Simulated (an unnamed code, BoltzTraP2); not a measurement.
## Band extrema and thermoelectric coefficients of Ga2O3

Aim: where do the bands of Ga2O3 have their extrema, how heavy are electrons and holes, and what Seebeck coefficient follows?

Calculated with the unnamed code; DFT LDA, scalar-relativistic, plane waves, PAW.

Experimental background.

For Ga2O3, monoclinic beta (nominally undoped (-201) EFG wafer, 0.65 mm thick, 300 K), “Theoretical and experimental investigation of optical absorption anisotropy in beta-Ga2O3” (2015, arxiv:1511.02601) gives, by polarised optical absorption, Tauc extrapolation: band gap (optical absorption edge, E parallel to [102]) 4.52 eV [Absorption onset of a 0.65 mm thick n-type (-201) wafer, a different sample from the E||c …].

“Cd acceptors in Ga2O3, an atomistic view” (2019, arxiv:1908.09569) quotes from earlier work for Ga2O3, beta, monoclinic (bulk crystal): effective mass (electron, conduction band minimum at Gamma) 0.28 m_e [literature value quoted in passing in the theory part; direction and method not stated].

Report form: the programs' logs are mostly left out.

### 1. The structure

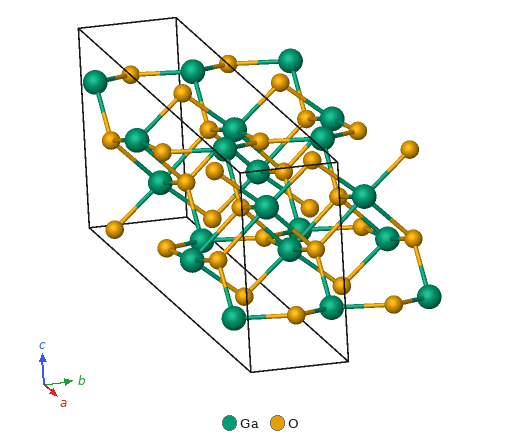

Start, viewed slightly off an axis; gallium teal, oxygen orange. 1×2×1 cells are drawn. This picture shows the conventional cell, with its axes. Some periodic images of atoms are drawn too.

### 2. A first look on a coarse mesh

A cheap first run: it tells metal from semiconductor and sets the mesh and the occupations of what follows.

Contents of input.yaml:

```yaml
crystal:
  lattice:
    - [6.107, -1.51855, 0.0]
    - [6.107, 1.51855, 0.0]
    - [-1.385989, 0.0, 5.630009]
  atoms:
    - { symbol: Ga, position: [0.0905, 0.0905, 0.7946] }
    - { symbol: Ga, position: [0.9095, 0.9095, 0.2054] }
    - { symbol: Ga, position: [0.65866, 0.65866, 0.31402] }
    - { symbol: Ga, position: [0.34134, 0.34134, 0.68598] }
    - { symbol: O, position: [0.1645, 0.1645, 0.1098] }
    - { symbol: O, position: [0.8355, 0.8355, 0.8902] }
    - { symbol: O, position: [0.1733, 0.1733, 0.5632] }
    - { symbol: O, position: [0.8267, 0.8267, 0.4368] }
    - { symbol: O, position: [0.4959, 0.4959, 0.2566] }
    - { symbol: O, position: [0.5041, 0.5041, 0.7434] }
kpoints:
  mp_grid: { grid: [6, 6, 4] }
hamiltonian:
  xc: lda
scf:
  occupations: { method: gaussian, width: 0.05 }
output:
  forces: true
  stress: true
  eigenvalues: true
```

The run is started by

```bash
dft run input.yaml --threads 4 --pin off --max-ram 10240MiB --backend cpu --events-out ev --progress --plain --runs-dir out
```

The job ended after 8.7 s (4 threads of Intel Xeon at 2.50GHz (Skylake/Cascade Lake), shared host; peak memory 0.57 GiB; 31 s of CPU time).

This step gave:

```yaml
free_energy: -18163.8748 eV
pressure: -4.051 GPa
energy_per_atom: -1816.3875 eV
volume_per_atom: 10.44 Å³/atom
vbm_k: -0.5, -0.5, -0.5
cbm_k: 0, 0, 0
gap_on_the_ground_state_mesh: 2.333 eV
direct_gap_on_the_ground_state_mesh: 2.347 eV
```

Force by atom:

| atom | x (eV/Å) | y (eV/Å) | z (eV/Å) | size |
| --- | --- | --- | --- | --- |
| Ga1 | 0.0181 | 0.0000 | 0.0562 | 0.0591 |
| Ga2 | -0.0181 | 0.0000 | -0.0562 | 0.0591 |
| Ga3 | -0.0093 | 0.0000 | 0.0217 | 0.0236 |
| Ga4 | 0.0093 | 0.0000 | -0.0217 | 0.0236 |
| O5 | -0.0741 | 0.0000 | -0.0483 | 0.0884 |
| O6 | 0.0741 | 0.0000 | 0.0483 | 0.0884 |
| O7 | 0.0381 | 0.0000 | -0.0209 | 0.0435 |
| O8 | -0.0381 | 0.0000 | 0.0209 | 0.0435 |
| O9 | 0.0341 | 0.0000 | -0.0180 | 0.0386 |
| O10 | -0.0341 | 0.0000 | 0.0180 | 0.0386 |

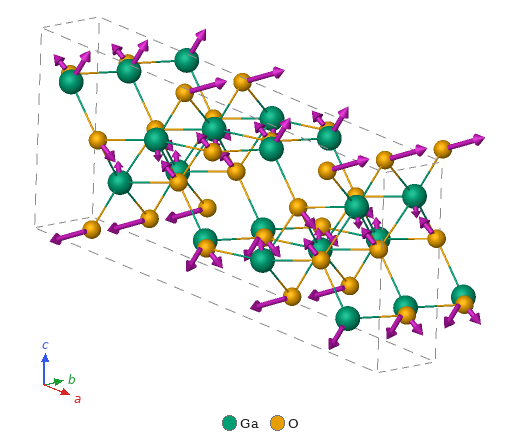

Force as arrows, the longest 0.0884 eV/Å. 1×2×1 conventional cells are drawn. Some periodic images of atoms are drawn too.

The cell starts stretched (-4.1 GPa), and the mesh shows a gap of 2.33 eV.

### 3. Run at the given cell

The cell keeps its given size, so that the results do not carry the functional's error in volume. The ions relax in it.

input.yaml, as its differences from that of step 2:

```diff
@@ -17,3 +17,3 @@
 kpoints:
-  mp_grid: { grid: [6, 6, 4] }
+  mp_grid: { grid: [10, 10, 6] }
 hamiltonian:
@@ -21,3 +21,3 @@
 scf:
-  occupations: { method: gaussian, width: 0.05 }
+  occupations: { method: gaussian, width: 0.02 }
 output:
@@ -26 +26,6 @@
   eigenvalues: true
+  populations: true
+relax:
+  adjacent_minimum: "off"
+  f_tol: 0.001
+  max_steps: 60
```

It took 2.7 min on 4 threads; peak memory 0.96 GiB.

Step by step:

| step | energy less that of the first step (eV) | largest force component (eV/Å) |
| --- | --- | --- |
| 1 | 0.0000 | 0.0737 |
| 2 | -0.0010 | 0.0441 |
| 3 | -0.0013 | 0.0113 |
| 4 | -0.0013 | 0.0144 |
| 5 | -0.0013 | 0.0040 |
| 6 | -0.0013 | 0.0004 |

Forces are held to the 4 operations that the run works with; a distortion that breaks them can't arise in this run.

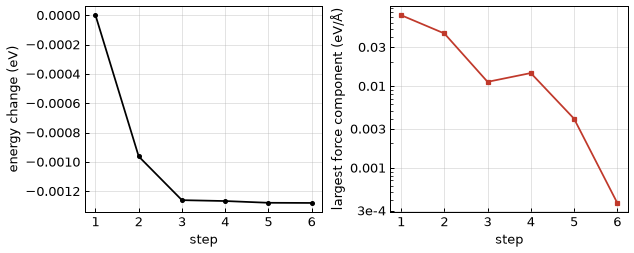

Energy and largest force along the relaxation.

The atoms that moved most (Å):

| atom | dx | dy | dz | length |
| --- | --- | --- | --- | --- |
| O5 | -0.015 | 0.000 | 0.001 | 0.015 |
| O6 | 0.015 | 0.000 | -0.001 | 0.015 |
| Ga4 | 0.004 | 0.000 | -0.004 | 0.006 |
| Ga3 | -0.004 | 0.000 | 0.004 | 0.006 |

Numbers from this step:

| Item | Value |
| --- | --- |
| free energy | -18163.8768 eV |
| pressure | -3.806 GPa |
| energy per atom | -1816.3877 eV |
| VBM k | 0.4, -0.5, -0.5 |
| gap on the ground-state mesh | 2.328 eV |
| direct gap on the ground-state mesh | 2.350 eV |

### 4. Bands over the whole zone

Transport needs the bands over the whole zone. They are solved at fixed density on 10×10×6 points, with empty bands.

Contents of input.yaml:

```yaml
crystal:
  lattice:
    - [6.107, -1.51855, 0.0]
    - [6.107, 1.51855, 0.0]
    - [-1.385989, 0.0, 5.630009]
  atoms:
    - { symbol: Ga, position: [0.0904646247, 0.0904646247, 0.7949554215] }
    - { symbol: Ga, position: [0.9095353753, 0.9095353753, 0.2050445785] }
    - { symbol: Ga, position: [0.6584130684, 0.6584130684, 0.3147554363] }
    - { symbol: Ga, position: [0.3415869316, 0.3415869316, 0.6852445637] }
    - { symbol: O, position: [0.1632964214, 0.1632964214, 0.1099554205] }
    - { symbol: O, position: [0.8367035786, 0.8367035786, 0.8900445795] }
    - { symbol: O, position: [0.1736399172, 0.1736399172, 0.563839068] }
    - { symbol: O, position: [0.8263600828, 0.8263600828, 0.436160932] }
    - { symbol: O, position: [0.4959127561, 0.4959127561, 0.2569531168] }
    - { symbol: O, position: [0.5040872439, 0.5040872439, 0.7430468832] }
kpoints:
  mp_grid: { grid: [10, 10, 6] }
  band_path:
    path:
      - [[0.0, 0.0, 0.0], [-0.2663944, 0.2663944, 0.0]]
      - [[-0.7336056, -0.2663944, 0.0], [-0.5, -0.5, 0.0], [0.0, 0.0, 0.0], [-0.5, -0.5, 0.5], [-0.74186107, -0.25813893, 0.5]]
      - [[-0.25813893, 0.25813893, 0.5], [0.0, 0.0, 0.5], [0.0, 0.0, 0.0]]
      - [[-0.5, 0.0, 0.5], [0.0, 0.0, 0.0], [-0.5, 0.0, 0.0]]
    npoints: 8
hamiltonian:
  xc: lda
scf:
  occupations: { method: gaussian, width: 0.01 }
  n_extra_bands: 16
output:
  eigenvalues: true
  boltztrap: { nscf_kmesh: [10, 10, 6] }
checkpoint:
  read: start.run
  write: ck
  compress: false
  write_wavefunctions: false
  write_every: 100000
```

The job ended after 44 s (4 threads; peak memory 0.99 GiB).

The electronic bands at the labelled points (eV, zero at the Fermi level of the run; v1 is the highest filled band, c1 the lowest empty one):

| point | v4 | v3 | v2 | v1 | c1 | c2 | c3 | c4 |
| --- | --- | --- | --- | --- | --- | --- | --- | --- |
| Γ | -1.84 | -1.65 | -1.46 | -1.19 | 1.16 | 4.39 | 5.39 | 5.46 |
| C | -2.03 | -1.95 | -1.66 | -1.28 | 4.44 | 5.15 | 5.64 | 5.79 |
| jump to C2 | -2.03 | -1.95 | -1.66 | -1.28 | 4.44 | 5.15 | 5.64 | 5.79 |
| Y2 | -1.86 | -1.85 | -1.60 | -1.32 | 3.29 | 3.56 | 4.48 | 5.30 |
| Γ | -1.84 | -1.65 | -1.46 | -1.19 | 1.16 | 4.39 | 5.39 | 5.46 |
| M2 | -1.81 | -1.80 | -1.78 | -1.17 | 3.93 | 4.05 | 4.96 | 5.26 |
| D | -2.34 | -2.06 | -2.05 | -1.81 | 5.60 | 5.69 | 6.33 | 6.75 |
| jump to D2 | -2.34 | -2.06 | -2.05 | -1.81 | 5.60 | 5.69 | 6.33 | 6.75 |
| A | -1.82 | -1.81 | -1.69 | -1.48 | 3.52 | 3.64 | 5.43 | 5.90 |
| Γ | -1.84 | -1.65 | -1.46 | -1.19 | 1.16 | 4.39 | 5.39 | 5.46 |
| jump to L2 | -2.31 | -2.23 | -1.92 | -1.82 | 5.58 | 5.63 | 6.51 | 6.70 |
| Γ | -1.84 | -1.65 | -1.46 | -1.19 | 1.16 | 4.39 | 5.39 | 5.46 |
| V2 | -1.95 | -1.91 | -1.64 | -1.28 | 4.30 | 5.21 | 5.92 | 6.14 |

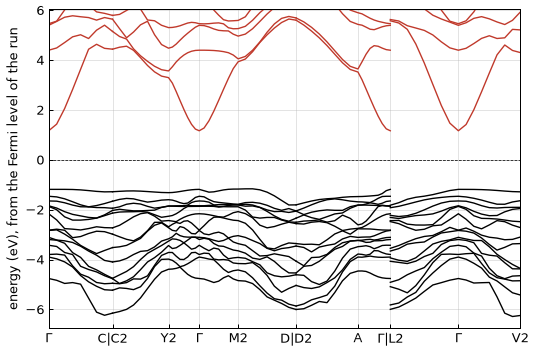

Electronic bands along the path; lines of filled and empty bands in two colours.

The path shows an indirect gap of 2.33 eV (valence top between M2 and D, conduction bottom at Γ). The least direct gap is 2.35 eV.

### 5. Search between mesh points

An extremum need not lie on a mesh point. Small steps around each candidate give slope and curvature, and a Newton step moves towards the true extremum.

input.yaml, the sections that differ from step 4:

```yaml
kpoints:
  mp_grid: { grid: [10, 10, 6] }
output:
  eigenvalues: true
  eigenstates:
    kpoints:
      - [0.4, -0.5, -0.5]
      - [0.49039358, -0.40960642, -0.520514902]
      - [0.377522979, -0.477522979, -0.5]
      - [0.4, -0.5, -0.416666667]
      - [0.448024259, -0.420188433, -0.514506226]
      - [0.479811567, -0.451975741, -0.514506226]
      - [0.463917913, -0.436082087, -0.455580661]
      - [0.463917913, -0.436082087, -0.573431791]
      - [0.384106346, -0.484106346, -0.441074435]
      - [0.384106346, -0.484106346, -0.558925565]
      - [0.30960642, -0.59039358, -0.479485098]
      - [0.422477021, -0.522477021, -0.5]
      - [0.4, -0.5, -0.583333333]
      - [0.351975741, -0.579811567, -0.485493774]
      - [0.320188433, -0.548024259, -0.485493774]
      - [0.336082087, -0.563917913, -0.544419339]
      - [0.336082087, -0.563917913, -0.426568209]
      - [0.415893654, -0.515893654, -0.558925565]
      - [0.415893654, -0.515893654, -0.441074435]
# crystal, hamiltonian, scf, checkpoint: as in step 4
```

The job ended after 25 s (4 threads; peak memory 0.99 GiB).

### 6. Locating the extrema

input.yaml, the sections that differ from step 5:

```yaml
output:
  eigenvalues: true
  eigenstates:
    kpoints:
      - [0.452685002, -0.456332088, -0.491411377]
      - [0.482816195, -0.426200895, -0.498249678]
      - [0.445192661, -0.448839748, -0.491411377]
      - [0.452685002, -0.456332088, -0.463633599]
      - [0.468693088, -0.429728232, -0.496246786]
      - [0.479288857, -0.440324002, -0.496246786]
      - [0.473990973, -0.435026117, -0.476604931]
      - [0.473990973, -0.435026117, -0.515888641]
      - [0.447387117, -0.451034204, -0.471769522]
      - [0.447387117, -0.451034204, -0.511053232]
      - [0.422553808, -0.486463281, -0.484573076]
      - [0.460177342, -0.463824429, -0.491411377]
      - [0.452685002, -0.456332088, -0.519189155]
      - [0.436676915, -0.482935944, -0.486575968]
      - [0.426081146, -0.472340175, -0.486575968]
      - [0.43137903, -0.477638059, -0.506217823]
      - [0.43137903, -0.477638059, -0.466934113]
      - [0.457982886, -0.461629973, -0.511053232]
      - [0.457982886, -0.461629973, -0.471769522]
# crystal, kpoints, hamiltonian, scf, checkpoint: as in step 5
```

It took 24 s on 4 threads; peak memory 0.99 GiB; 88 s of CPU time.

### 7. Curvature at the band edges

Central differences along 13 directions give the curvature at each extremum. Two step lengths are used, which the caption names.

input.yaml, the sections that differ from step 6:

```yaml
output:
  eigenvalues: true
  eigenstates:
    kpoints:
      - [0.0, 0.0, 0.0]
      - [0.007775674, 0.007775674, -0.001764696]
      - [-0.001933478, 0.001933478, 0.0]
      - [0.0, 0.0, 0.00716835]
      - [0.004131056, 0.006865407, -0.001247829]
      - [0.006865407, 0.004131056, -0.001247829]
      - [0.005498232, 0.005498232, 0.00382096]
      - [0.005498232, 0.005498232, -0.006316617]
      [... 151 more points cut here ...]
# crystal, kpoints, hamiltonian, scf, checkpoint: as in step 6
```

It took 39 s on 4 threads; peak memory 0.99 GiB.

This step gave:

```yaml
gap: 2.325 eV
least_direct_gap_at_the_extrema: 2.350 eV
```

Principal masses from central differences at 0.008 and 0.03 1/Å; none where several bands meet, where no mass tensor could be fitted or where the gap at the point is too small for a parabola. Band extrema:

| band | point | k1 | k2 | k3 | valleys in the zone | degeneracy | E - E_VBM (eV) | direct gap there (eV) | m1 (m_e) | m2 (m_e) | m3 (m_e) | DOS mass of one valley (m_e) | conductivity mass (m_e) | non-parabolicity (1/eV) |
| --- | --- | --- | --- | --- | --- | --- | --- | --- | --- | --- | --- | --- | --- | --- |
| conduction | Γ | 0 | 0 | 0 | 1 | 1 | 2.325 | 2.35 | 0.229 | 0.239 | 0.25 | 0.239 | 0.239 | - |
| valence | (-0.55,-0.45,0.5) | 0.4528 | -0.452 | -0.4999 | 2 | 1 | 0 | 5.354 | 3.32 | 3.69 | 5.17 | 3.98 | 3.92 | - |
| valence | Γ | 0 | 0 | 0 | 1 | 1 | -0.0258 | 2.35 | - | - | - | - | - | - |

Cartesian directions of the cell. Directional masses, by row:

| band | point | branch from the edge | offset from the edge (eV) | m along 100 (m_e) | m along 010 (m_e) | m along 001 (m_e) | m along 110 (m_e) | m along 101 (m_e) | m along 011 (m_e) | m along 111 (m_e) |
| --- | --- | --- | --- | --- | --- | --- | --- | --- | --- | --- |
| conduction | Γ | 1 | 0 | 0.238 | 0.25 | 0.23 | 0.244 | 0.237 | 0.24 | 0.242 |
| valence | (-0.55,-0.45,0.5) | 1 | 0 | 3.24 | 3.62 | 5.15 | 3.56 | 3.91 | 4.28 | 3.9 |
| valence | Γ | 1 | 0 | 1.95 | - | 0.314 | 3.79 | 1.23 | 0.686 | 1.88 |

The refined gap is 2.325 eV, 3 meV under the value on the ground-state mesh, which misses an extremum.

(Continued in part 2 of 3.)

[Launcher and loader lines and one remark on files are left out of these logs.]

[Logs are printed without paths, hosts, clocks, repeated set-up lines and the standing remarks that a program may print on its own settings, such as how far it seeks lower states.]

[Hosts, paths, dates, database ids (printed as entryN), source tags and the programs' standing remarks are cut or masked in the printed files.]
